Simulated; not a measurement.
## Single-point calculation of MoTe₂

System: MoTe₂ (9 atoms in the cell).
Method: DFT r2SCAN, scalar-relativistic, plane waves, PAW, no spin polarisation.

The structure derives from a Materials Project entry. Figures and captions count atoms from 1; the log counts them from 0 in places.

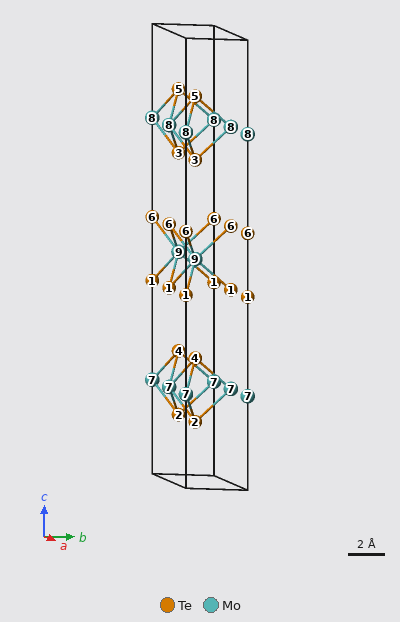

*The structure as given in the input (ball-and-stick view of the 2 × 1 repeat of the cell, with the vacuum cut short, seen slightly off an axis; atoms are numbered from 1 in the order of the input). An atom can appear more than once, as a periodic image.*

### Input
```yaml
crystal:
  lattice:
    - [-3.5628807636, 0.0, 0.0]
    - [-1.7814403818, -3.085545252, 0.0]
    - [0.0, 0.0, 31.6214327272]
  atoms:
    - { symbol: Te, position: [0.0, 1.0, 0.9434046258] }
    - { symbol: Te, position: [0.3333333333, 0.3333333333, 0.7105931521] }
    - { symbol: Te, position: [0.3333333333, 0.3333333333, 0.1762474462] }
    - { symbol: Te, position: [0.3333333333, 0.3333333333, 0.8237525538] }
    - { symbol: Te, position: [0.3333333333, 0.3333333333, 0.2894068479] }
    - { symbol: Te, position: [0.0, 1.0, 0.0565953742] }
    - { symbol: Mo, position: [0.0, 1.0, 0.767137775] }
    - { symbol: Mo, position: [0.0, 1.0, 0.232862225] }
    - { symbol: Mo, position: [0.3333333333, 0.3333333333, 0.0] }
basis:
  ecutwfc: 500
kpoints:
  mp_grid: { grid: [9, 9, 1] }
hamiltonian:
  xc: r2scan
scf:
  occupations: { method: gaussian, width: 0.05 }
output:
  forces: true
  stress: true
  eigenvalues: true
```

Run as:
```bash
dft run input.yaml --threads 2 --pin off --max-ram 5120MiB --backend cpu --events-out ev --progress --plain --runs-dir out
```

### What the program printed
```
Engine: dft, x86_64-unknown-linux-gnu
Pseudopotentials: kind: paw
Pseudopotential: Te, paw, valence charge 16, recommended cutoff 500 eV (meta_gga), Te.paw
Pseudopotential: Mo, paw, valence charge 14, recommended cutoff 500 eV (meta_gga), Mo.paw
Functional definition: r2SCAN
  parameter k0 = 0.174
  parameter k1 = 0.065
  parameter a1 = 4.9479
  exchange = r2scan_x(k0 = k0, k1 = k1, a1 = a1)
  correlation = r2scan_c
Crystal: 9 atoms, lattice volume = 347.628 Å³
Basis set: ecut = 500 eV, 8923 PW (Γ), exchange–correlation on 108×108×960 points (64 copies of the dense FFT grid, shifted against one another)
Bands: 83, of which v1, the nominal top of the filled ones, is band 69 counted from 1 (68 counted from 0)
Symmetry: 12 space group operations
Space group: P-6m2 (ITA 187), of the structure as read, at distance tolerance 7.0e-5 Å
k-points: 12 of 81 (time reversal used)
Non-local potential: Te, projectors of the file, l = 0: 2, l = 1: 2, l = 2: 2, l = 3: 2
Non-local potential: Mo, projectors of the file, l = 0: 3, l = 1: 2, l = 2: 2, l = 3: 1
PAW form: soft (Blöchl's): semilocal exchange-correlation on the pseudo side does not see the compensation charge
PAW frozen core: Te, regenerated for the run's functional (the file was generated under x = pbe(κ = 0.804, μ = 0.2195149727645171), c = pbe(β = 0.06672455060314922))
PAW frozen core: Mo, regenerated for the run's functional (the file was generated under x = pbe(κ = 0.804, μ = 0.2195149727645171), c = pbe(β = 0.06672455060314922))
PAW one-centre angular grid: Te, 590 points (default); XC on 160 Gauss nodes
PAW one-centre angular grid: Mo, 590 points (default); XC on 160 Gauss nodes
Initial density: superposition of atomic densities (neutral atoms: chi_scale 0, normalization atom), corrected by the library's trained network
Initial wavefunctions: pseudopotential atomic-orbital guess
Functional: x = r2scan, c = r2scan; τ floored in thin density (d = 2e-4 eV/Å³)
SCF iter   1: F=—  HF=-56874.312232 eV  |F-HF|=—  |Δ(HF+E_count)|=         —  Δρ=6.50e-3  dr2=3.11e-1  dr2_τ=5.76e-2  ethr=1.77e-3  ⟨swp⟩=9.1  Hψ=4127  notcnv=0  defer=3
preconditioner: auto → Resta (q_TF=auto, 2.339 Å⁻¹)  ε∞=4.8  [insulator: Δε(μ)=1.021 eV  Ē_g=7.487 eV  σ=0.050 eV  W_gap=1.00  n_scr=88 (ndim 8)  ℏωp=14.6 eV  f_vac=0.327  D(μ)=0.00/eV (n_scr^D=0)  ε∞_Penn≈4.8  vacuum switching on, ρ_ref=4.1e-3 e/Å³]
SCF iter   2: F=—  HF=-56874.392428 eV  |F-HF|=—  |Δ(HF+E_count)|=   8.02e-2  Δρ=4.15e-3  dr2=1.11e-1  dr2_τ=1.85e-2  ethr=2.25e-4  ⟨swp⟩=3.0  Hψ=1636  notcnv=0  defer=78
SCF iter   3: F=—  HF=-56874.387180 eV  |F-HF|=—  |Δ(HF+E_count)|=   5.25e-3  Δρ=2.26e-3  dr2=7.20e-3  dr2_τ=5.51e-4  ethr=8.08e-5  ⟨swp⟩=2.0  Hψ=1207  notcnv=0  defer=42
automatic band count: iteration 3 solves 80 bands in place of 83: the levels show a gap, and the empty bands left out lie too high to hold charge; the band table lists the bands solved (type scf.n_extra_bands for more)
SCF iter   4: F=—  HF=-56874.396845 eV  |F-HF|=—  |Δ(HF+E_count)|=   9.66e-3  Δρ=6.58e-4  dr2=6.15e-3  dr2_τ=2.34e-4  ethr=5.22e-6  ⟨swp⟩=3.0  Hψ=1519  notcnv=0  defer=42
SCF iter   5: F=—  HF=-56874.396522 eV  |F-HF|=—  |Δ(HF+E_count)|=   3.22e-4  Δρ=1.95e-4  dr2=2.08e-4  dr2_τ=8.66e-6  ethr=4.46e-6  ⟨swp⟩=2.0  Hψ=1099  notcnv=0  defer=42
SCF iter   6: F=—  HF=-56874.396560 eV  |F-HF|=—  |Δ(HF+E_count)|=   3.75e-5  Δρ=5.81e-5  dr2=1.65e-5  dr2_τ=1.42e-6  ethr=1.51e-7  ⟨swp⟩=2.3  Hψ=1342  notcnv=0  defer=42
SCF iter   7: F=—  HF=-56874.396694 eV  |F-HF|=—  |Δ(HF+E_count)|=   1.34e-4  Δρ=1.70e-5  dr2=1.44e-6  dr2_τ=6.23e-8  ethr=1.20e-8  ⟨swp⟩=2.0  Hψ=1280  notcnv=0  defer=42
SCF iter   8: F=—  HF=-56874.396696 eV  |F-HF|=—  |Δ(HF+E_count)|=   2.04e-6  Δρ=1.50e-5  dr2=2.35e-6  dr2_τ=1.59e-7  ethr=1.05e-9  ⟨swp⟩=2.8  Hψ=1407  notcnv=0  defer=42
SCF iter   9: F=-56874.396696 eV  HF=-56874.396696 eV  |F-HF|=2.06e-8  |Δ(HF+E_count)|=   9.13e-8  Δρ=3.56e-6  dr2=9.70e-8  dr2_τ=7.98e-9  ethr=7.25e-11  ⟨swp⟩=10.8  Hψ=4438  notcnv=0
SCF 1 converged in 9 iterations: F = -56874.396696 eV  dr2 = 9.70e-8
  greatest PAW one-centre occupation: 0.997 electrons in one spin orbital (limit 2), on the Te atom at site 5 (counted from 0), in its partial waves of l = 2
```

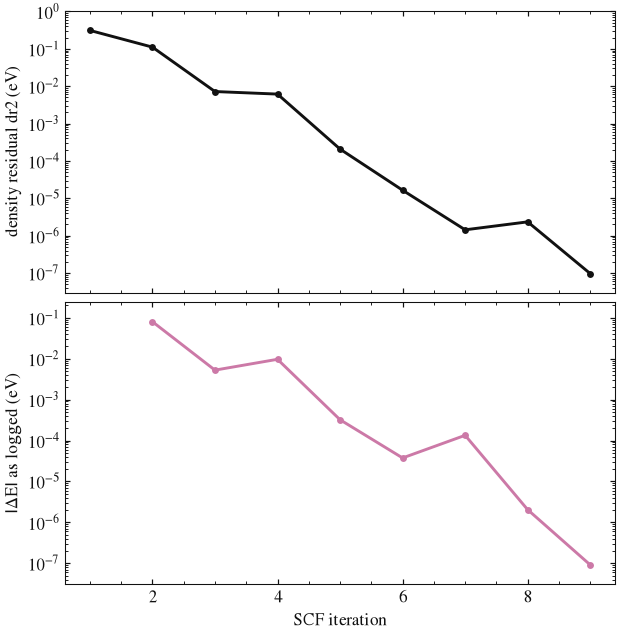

*Convergence of the self-consistent field: density residual dr2 and size of the energy change against the SCF iteration.*

The residual falls almost steadily, with no more than small rises.

```
SCF converged after 9 iterations
Free energy (F): -56874.396696 eV
Harris-Foulkes:  -56874.396696 eV  (|F-HF|=2.06e-8)
Internal energy: -56874.396696 eV  (E = F + TS)
E sigma→0 (E₀):  -56874.396696 eV
Fermi energy:    6.676523 eV
--- Per-component energies (eV) ---
  E_band       = -2667.938238
  E_kinetic    = 2405.529293
  E_local      = -97019.720034  (includes V_loc(G=0)·N_el)
  E_nonlocal   = -1430.486436
  E_hartree    = 48755.027840
  E_xc         = -1226.554530
  E_vxc        = -1438.346636  (∫ρ·V_xc dr)
  E_paw        = -37773.538813  (= ΣΔE_a)
  E_vpaw       = -2786.724574  (= ΣTr[D̂ρ^β])
  E_aug_tail   = -0.000231  (compensation charges beyond the density's cutoff)
  E_vtau       = 91.785734  (kinetic-family band-sum trace: ∫τ·v_τ [+ j·A + Jᵃ·Aᵃ] dr)
  E_ewald      = 29414.300693
  E_core_change = 1.045522  (= ΣΔE_core)
  E_smearing   = -0.000000  (= −TS)
  E_closure    = 0.000000  (closes the sum)
  Σ components = -56874.396696   (vs F -56874.396696, Δ=0.00e0)
--- Forces (eV/Å), atoms counted from 1 ---
  atom   1  Te    -0.00000000     0.00000000    -0.00281067
  atom   2  Te    -0.00000000    -0.00000000    -0.00123820
  atom   3  Te     0.00000000    -0.00000000    -0.00030385
  atom   4  Te     0.00000000    -0.00000000     0.00030385
  atom   5  Te     0.00000000    -0.00000000     0.00123820
  atom   6  Te     0.00000000     0.00000000     0.00281067
  atom   7  Mo     0.00000000     0.00000000     0.00041405
  atom   8  Mo     0.00000000     0.00000000    -0.00041405
  atom   9  Mo    -0.00000000    -0.00000000     0.00000000
  max |Σ_I F_I| component: 1.39e-17 eV/Å
--- Stress (GPa, compression-positive) ---
        0.000842      -0.000000       0.000000
       -0.000000       0.000842       0.000000
        0.000000       0.000000       0.010266
  P = ⅓ Tr σ = 0.0040 GPa (0.040 kbar)
--- Band table (eV; the first three rows and the last of 12) ---
  k-point 0: bands = ["-56.5625", "-56.5611", "-56.5611", "-31.3242", "-31.3242", "-31.3201", "-31.3201", "-31.3201", "-31.3201", "-31.3056", "-31.3056", "-31.3015", "-31.3015", "-31.3015", "-31.3015", "-31.2497", "-31.2497", "-31.2446", "-31.2446", "-31.2446", "-31.2446", "-31.2358", "-31.2358", "-31.2300", "-31.2300", "-31.2300", "-31.2300", "-31.2208", "-31.2154", "-31.2154", "-31.2100", "-31.2031", "-31.2031", "-29.9644", "-29.9628", "-29.9628", "-29.8447", "-29.8447", "-29.8431", "-29.8431", "-29.8431", "-29.8431", "-7.0588", "-7.0031", "-6.9484", "-6.0417", "-5.9452", "-5.8599", "0.6012", "0.8858", "1.1955", "3.7247", "4.2716", "4.2716", "4.2752", "4.2752", "4.2773", "4.2773", "4.3099", "4.9919", "5.0822", "5.0822", "5.0892", "5.0892", "5.0945", "5.0945", "5.5222", "5.9167", "6.1019", "9.2200", "9.2200", "9.2459", "9.2459", "9.2680", "9.2680", "9.5146", "9.5146", "9.5640", "9.5640", "9.6014"]
  k-point 1: bands = ["-56.5615", "-56.5600", "-56.5600", "-31.3223", "-31.3215", "-31.3182", "-31.3182", "-31.3173", "-31.3173", "-31.3086", "-31.3044", "-31.3044", "-31.3032", "-31.2991", "-31.2991", "-31.2509", "-31.2502", "-31.2458", "-31.2458", "-31.2453", "-31.2453", "-31.2398", "-31.2360", "-31.2340", "-31.2340", "-31.2302", "-31.2302", "-31.2198", "-31.2144", "-31.2144", "-31.2086", "-31.2018", "-31.2018", "-29.9545", "-29.9529", "-29.9529", "-29.8611", "-29.8595", "-29.8595", "-29.8474", "-29.8457", "-29.8457", "-6.8849", "-6.8298", "-6.7754", "-5.9201", "-5.8267", "-5.7447", "0.7872", "1.0676", "1.3753", "3.5440", "3.8896", "3.9044", "3.9063", "3.9943", "4.3253", "4.4084", "4.4140", "4.4181", "4.8541", "4.8634", "4.8707", "5.0896", "5.1752", "5.4362", "5.5424", "5.9097", "5.9871", "8.7166", "8.7201", "8.7232", "8.7571", "8.8094", "8.8476", "9.1373", "9.1907", "9.2515", "9.3653", "9.4141"]
  k-point 2: bands = ["-56.5589", "-56.5575", "-56.5575", "-31.3172", "-31.3171", "-31.3147", "-31.3138", "-31.3138", "-31.3123", "-31.3123", "-31.3105", "-31.3105", "-31.2972", "-31.2931", "-31.2931", "-31.2538", "-31.2516", "-31.2488", "-31.2487", "-31.2484", "-31.2472", "-31.2472", "-31.2421", "-31.2421", "-31.2366", "-31.2308", "-31.2308", "-31.2176", "-31.2121", "-31.2121", "-31.2052", "-31.1984", "-31.1984", "-29.9299", "-29.9282", "-29.9282", "-29.9026", "-29.9010", "-29.9010", "-29.8542", "-29.8525", "-29.8525", "-6.3942", "-6.3414", "-6.2893", "-5.5782", "-5.4948", "-5.4228", "1.2599", "1.5156", "1.8006", "2.9480", "2.9563", "3.0099", "3.0762", "3.2978", "3.4304", "4.3628", "4.3760", "4.3873", "4.7751", "4.7866", "4.7875", "4.7974", "4.9784", "5.2484", "5.3691", "5.4987", "5.5171", "7.7592", "7.8921", "8.0526", "8.3486", "8.4357", "8.4963", "8.5153", "8.5528", "8.7048", "9.5972", "9.6802"]
  k-point 11: bands = ["-56.5527", "-56.5513", "-56.5513", "-31.3350", "-31.3307", "-31.3307", "-31.3064", "-31.3020", "-31.3020", "-31.2941", "-31.2933", "-31.2899", "-31.2899", "-31.2891", "-31.2891", "-31.2728", "-31.2680", "-31.2680", "-31.2557", "-31.2509", "-31.2509", "-31.2416", "-31.2414", "-31.2358", "-31.2358", "-31.2357", "-31.2357", "-31.2158", "-31.2101", "-31.2101", "-31.1976", "-31.1910", "-31.1910", "-29.9639", "-29.9624", "-29.9624", "-29.9083", "-29.9066", "-29.9066", "-29.8724", "-29.8706", "-29.8706", "-4.6762", "-4.6709", "-4.6709", "-4.3977", "-4.3914", "-4.3914", "1.3735", "1.4174", "1.4596", "1.5209", "1.5321", "1.5371", "2.1074", "2.1718", "2.2260", "2.8016", "2.8143", "2.9650", "3.0075", "3.1544", "3.1731", "4.2496", "4.2609", "4.2789", "6.0483", "6.0941", "6.1372", "7.2173", "7.2187", "7.2198", "7.9179", "8.1534", "8.3828", "8.6992", "8.7150", "8.7309", "10.2185", "10.2599"]
```

### Key numbers

- outcome: converged
- space group (tolerance 0.01 Å): P-6m2 (187)
- electrons treated: 138
- free energy: −56874.3967 eV
- Fermi energy: 6.677 eV
- gap on the k-point mesh: 1.08 eV
- pressure: 0.00 GPa
- largest force (length of the vector): 0.003 eV/Å
- hardware: 2 threads of Intel Xeon (Granite Rapids), 32 GiB of memory available, shared host
- wall time: 15 s (CPU time 30 s)
- peak memory: 1.4 GiB
